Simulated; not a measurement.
# C₃H₁₀OSi: one molecule under many settings, part 2 of 2

Gaussian basis; the settings change from run to run.

## 9. B97M-V/def2-SVP

Options: atoms shaken by 0.03 Å, finite nuclei, the search for lower states set to light.

Input file in.yaml:

```yaml
crystal:
  periodic: [false, false, false]
  atoms:
    - {symbol: C, position_ang: [-1.567956, -1.608276, -0.275535]}
    - {symbol: C, position_ang: [-0.575624, -0.887805, -1.186542]}
    - {symbol: O, position_ang: [-0.163966, 0.430772, -0.678642]}
    - {symbol: C, position_ang: [0.780124, 0.331969, 0.408604]}
    - {symbol: Si, position_ang: [1.366440, 2.075886, 0.828839]}
    - {symbol: H, position_ang: [-1.944700, -2.568755, -0.687777]}
    - {symbol: H, position_ang: [-1.101408, -1.817287, 0.757818]}
    - {symbol: H, position_ang: [-2.404113, -0.914163, -0.096581]}
    - {symbol: H, position_ang: [-0.996989, -0.761473, -2.103853]}
    - {symbol: H, position_ang: [0.278711, -1.505374, -1.329269]}
    - {symbol: H, position_ang: [0.346001, -0.112263, 1.292873]}
    - {symbol: H, position_ang: [1.585768, -0.344921, 0.171972]}
    - {symbol: H, position_ang: [2.021640, 2.659211, -0.383279]}
    - {symbol: H, position_ang: [0.205613, 2.966923, 1.194857]}
    - {symbol: H, position_ang: [2.258941, 2.009285, 1.945895]}
basis:
  gaussian: {orbitals: def2-SVP, nuclear_model: gaussian}
hamiltonian: {xc: {name: B97M-V}}
scf: {lower_state_search: light}
output: {forces: true}
```

The run is started by

```bash
$ dft run in.yaml --threads 4 --pin off --events-out ev --progress --plain --max-ram 10444MiB
```

Standard output:

```text
Functional definition: B97M-V
  name "B97M-V"
  cite "Mardirossian & Head-Gordon, J. Chem. Phys. 142, 074111 (2015) doi:10.1063/1.4907719"
  cite "Becke, J. Chem. Phys. 107, 8554 (1997) doi:10.1063/1.475007"
  cite "Vydrov & Van Voorhis, J. Chem. Phys. 133, 244103 (2010) doi:10.1063/1.3521275"
  # Of w^i u^j: cxij and so on, Table III.
  parameter cx00 = 1.000
  parameter cx01 = 1.308
  parameter cx02 = 1.901
  parameter cx10 = 0.416
  parameter cx11 = 3.070
  parameter css00 = 1.000
  parameter css02 = -1.855
  parameter css10 = -5.668
  parameter css32 = -20.497
  parameter css42 = -20.364
  parameter cos00 = 1.000
  parameter cos01 = 1.573
  parameter cos03 = -6.298
  parameter cos10 = 2.535
  parameter cos32 = -6.427
  parameter b = 6.0
  parameter c = 0.01
  gx(w, u) = cx00 + cx01*u + cx02*u^2 + (cx10 + cx11*u)*w
  gss(w, u) = css00 + css02*u^2 + css10*w + (css32*w^3 + css42*w^4)*u^2
  gos(w, u) = cos00 + cos01*u + cos03*u^3 + cos10*w + cos32*w^3*u^2
  exchange = spin_sum(e_x_unif_s*gx(b97_w, b97_u_x))
  correlation = spin_sum(e_c_pw_mod_same_spin*gss(b97_w, b97_u_same))
      + integral(e_c_pw_mod_opposite_spin*gos(b97_w_opposite, b97_u_opposite)) + vv10(b, c)
1393 factors; their error is unknown
mean field evaluation 1: about -13181.7961 eV, gradient 5.1e1 eV
mean field evaluation 2: about -13177.1794 eV, gradient 6.6e1 eV
mean field evaluation 4: about -13188.4072 eV, gradient 4.5e0 eV
mean field evaluation 8: about -13188.4574 eV, gradient 7.1e-2 eV
mean field evaluation 16: about -13188.3765 eV, gradient 1.2e-4 eV
mean field -13188.37647440 eV, -484.6638960314 hartree, gradient 2.4e-5 eV, S^2 0.000000; 0 other end points of the search recorded, 0 dependent functions left out
the calculation of the forces begins
reference -13188.37653547 eV, -484.6638982760 hartree; 25, 25 occupied and 99, 99 virtual orbitals, 1393 factors
Total energy: -13188.37653547 eV, -484.6638982760 hartree
Atom 0 at    -1.567956    -1.608276    -0.275535 Å, force     0.674808     0.375068     1.408729 eV/Å
Atom 1 at    -0.575624    -0.887805    -1.186542 Å, force     0.493655     0.608830     3.767565 eV/Å
Atom 2 at    -0.163966     0.430772    -0.678642 Å, force     0.101365    -1.650483     0.096901 eV/Å
Atom 3 at     0.780124     0.331969     0.408604 Å, force    -1.123269     0.639306    -0.887901 eV/Å
Atom 4 at     1.366440     2.075886     0.828839 Å, force    -0.966795     0.216458    -1.163995 eV/Å
Atom 5 at    -1.944700    -2.568755    -0.687777 Å, force     0.251502     0.517478     0.092924 eV/Å
Atom 6 at    -1.101408    -1.817287     0.757818 Å, force    -0.656753     0.144667    -1.463320 eV/Å
Atom 7 at    -2.404113    -0.914163    -0.096581 Å, force    -0.086617    -0.325182    -0.003351 eV/Å
Atom 8 at    -0.996989    -0.761473    -2.103853 Å, force    -1.366485     0.906803    -2.969935 eV/Å
Atom 9 at     0.278711    -1.505374    -1.329269 Å, force     1.315053    -0.618776    -0.129052 eV/Å
Atom 10 at     0.346001    -0.112263     1.292873 Å, force    -0.574679    -0.237355     0.686469 eV/Å
Atom 11 at     1.585768    -0.344921     0.171972 Å, force     0.858739    -0.327971    -0.426594 eV/Å
Atom 12 at     2.021640     2.659211    -0.383279 Å, force     0.078297     0.021324     0.157426 eV/Å
Atom 13 at     0.205613     2.966923     1.194857 Å, force     0.179173    -0.239033    -0.049210 eV/Å
Atom 14 at     2.258941     2.009285     1.945895 Å, force     0.822008    -0.031134     0.883343 eV/Å
Dipole moment:     0.022315    -0.406593     0.052617 e Å
```

Run time: 6.5 s. Hardware: 4 threads of Arm Neoverse V2, shared host.

Largest force 3.848 eV/Å, dipole 1.97 D.

## 10. PBE/def2-TZVP

Set apart from the defaults: atoms shaken by 0.08 Å, density fitting with def2-universal-jkfit, a point charge of 0.50 e beside it, the search for lower states set to light.

Input file in.yaml:

```yaml
crystal:
  periodic: [false, false, false]
  atoms:
    - {symbol: C, position_ang: [-1.479430, -1.642817, -0.227056]}
    - {symbol: C, position_ang: [-0.579722, -0.832377, -1.123733]}
    - {symbol: O, position_ang: [-0.052447, 0.305856, -0.711028]}
    - {symbol: C, position_ang: [0.810201, 0.355668, 0.311743]}
    - {symbol: Si, position_ang: [1.263339, 1.931988, 0.778102]}
    - {symbol: H, position_ang: [-1.980149, -2.601917, -0.574134]}
    - {symbol: H, position_ang: [-1.159519, -1.884402, 0.827574]}
    - {symbol: H, position_ang: [-2.286087, -1.008244, -0.076811]}
    - {symbol: H, position_ang: [-1.013436, -0.761968, -2.170462]}
    - {symbol: H, position_ang: [0.344717, -1.602745, -1.250973]}
    - {symbol: H, position_ang: [0.166788, -0.089021, 1.369049]}
    - {symbol: H, position_ang: [1.551618, -0.273610, 0.176685]}
    - {symbol: H, position_ang: [1.969701, 2.561231, -0.385562]}
    - {symbol: H, position_ang: [0.248734, 2.848264, 1.060607]}
    - {symbol: H, position_ang: [2.233197, 1.938860, 1.858996]}
basis:
  gaussian: {orbitals: def2-TZVP, fitting: {mean_field: def2-universal-jkfit}, point_charges: [{charge: 0.50, position_ang: [6.808, 0.058, 0.865]}]}
hamiltonian: {xc: {name: PBE}}
scf: {lower_state_search: light}
output: {forces: true}
```

Same command.

Standard output:

```text
Functional definition: PBE
  name "PBE"
  cite "Perdew, Burke & Ernzerhof, Phys. Rev. Lett. 77, 3865 (1996) doi:10.1103/PhysRevLett.77.3865"
  parent pbe
  parameter kappa = 0.804
  parameter beta = 0.06672455060314922
  exchange = pbe_x(kappa = kappa, mu = beta*pi^2/3)
  correlation = pbe_c(beta = beta)
610 factors; integrals over basis functions are off by at most 8.7e-1 eV
mean field evaluation 1: about -13171.9275 eV, gradient 8.1e1 eV
mean field evaluation 2: about -13136.9153 eV, gradient 1.4e2 eV
mean field evaluation 4: about -13186.8044 eV, gradient 1.4e1 eV
mean field evaluation 8: about -13187.1345 eV, gradient 3.0e-1 eV
mean field evaluation 16: about -13187.1347 eV, gradient 4.7e-5 eV
mean field -13187.13468536 eV, -484.6182611262 hartree, gradient 4.7e-5 eV, S^2 0.000000; 0 other end points of the search recorded, 0 dependent functions left out
the calculation of the forces begins
reference -13187.13473608 eV, -484.6182629900 hartree; 25, 25 occupied and 196, 196 virtual orbitals, 610 factors
Total energy: -13187.13473608 eV, -484.6182629900 hartree
Atom 0 at    -1.479430    -1.642817    -0.227056 Å, force    -0.648954    -1.189479     1.416939 eV/Å
Atom 1 at    -0.579722    -0.832377    -1.123733 Å, force     2.178500    -6.240710    -2.403439 eV/Å
Atom 2 at    -0.052447     0.305856    -0.711028 Å, force    -1.488000     3.929926    -1.455485 eV/Å
Atom 3 at     0.810201     0.355668     0.311743 Å, force    -5.921794    -2.311888     4.055853 eV/Å
Atom 4 at     1.263339     1.931988     0.778102 Å, force     2.540727     3.712337    -0.357868 eV/Å
Atom 5 at    -1.980149    -2.601917    -0.574134 Å, force     1.076803     0.922936    -0.407747 eV/Å
Atom 6 at    -1.159519    -1.884402     0.827574 Å, force     0.444673     0.256977    -0.920490 eV/Å
Atom 7 at    -2.286087    -1.008244    -0.076811 Å, force    -2.344108     1.364453     0.657001 eV/Å
Atom 8 at    -1.013436    -0.761968    -2.170462 Å, force     0.264161     0.388534     1.071603 eV/Å
Atom 9 at     0.344717    -1.602745    -1.250973 Å, force    -1.113911     1.105023    -0.383412 eV/Å
Atom 10 at     0.166788    -0.089021     1.369049 Å, force     1.796300     0.814442    -2.035713 eV/Å
Atom 11 at     1.551618    -0.273610     0.176685 Å, force     4.259532    -3.647100    -0.482088 eV/Å
Atom 12 at     1.969701     2.561231    -0.385562 Å, force     0.172744     0.065032    -0.080652 eV/Å
Atom 13 at     0.248734     2.848264     1.060607 Å, force    -1.710691     1.071533     0.594046 eV/Å
Atom 14 at     2.233197     1.938860     1.858996 Å, force     0.496866    -0.253782     0.732896 eV/Å
Dipole moment:    -0.244922    -0.328030     0.059458 e Å
```

It took 1.9 s on 4 threads of Arm Neoverse V2, shared host.

Largest force 7.541 eV/Å, dipole 1.99 D.

## 11. All runs side by side

| level | charge | multiplicity | geometry | functions | energy (eV) | time |
| --- | --- | --- | --- | --- | --- | --- |
| CAM-B3LYP/def2-mTZVP | 0 | 1 | relaxed | 133 | -13197.398 | 6.5 s |
| PBE0-DH/def2-SVP | 0 | 3 | relaxed | 124 | -13173.587 | 5 s |
| BHLYP/def2-TZVPP | 0 | 1 | relaxed | 306 | -13197.875 | 23 s |
| PBE0/def2-TZVPD | 0 | 1 | relaxed | 284 | -13190.917 | 20 s |
| RPA/def2-TZVP | 0 | 3 | shaken | 221 | -13168.601 | 24 s |
| r2SCAN50/pcseg-2 | 0 | 1 | relaxed | 294 | -13195.422 | 35 s |
| BLYP/aug-cc-pVTZ | 1 | 2 | scaled | 464 | -13185.959 | 27 s |
| B97M-V/def2-SVP | 0 | 1 | shaken | 124 | -13188.377 | 6.5 s |
| PBE/def2-TZVP | 0 | 1 | shaken, point charge | 221 | -13187.135 | 1.9 s |

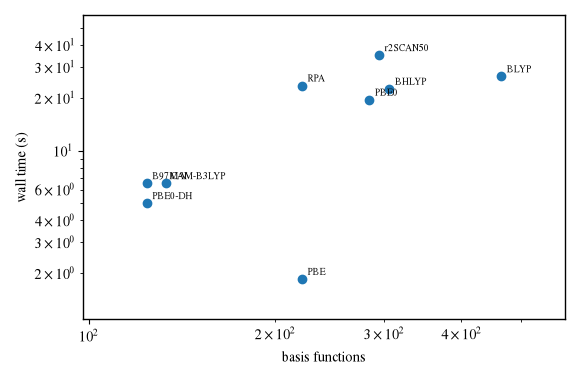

Wall time against the number of basis functions (shared host).

## 12. Results

What follows sums up all 2 parts.

| quantity | value |
| --- | --- |
| runs | 9 |
| quickest | PBE/def2-TZVP, 1.9 s |
| slowest | r2SCAN50/pcseg-2, 35 s |
| spread of total energies, same state and geometry | 7.0 eV |
| dipole, same state and geometry | 1.70 to 1.74 D |

r2SCAN50/pcseg-2 took 19 times as long as PBE/def2-TZVP. The jobs differ in tasks and options as well as level. The totals spread over 7 eV; they can't be compared across methods or bases. At the PBE0-D4/def2-TZVP geometry and in the same state, the sound runs without point charges leave forces up to 0.65 eV/Å (r2SCAN50/pcseg-2), against 3.8 eV/Å where the atoms were moved.
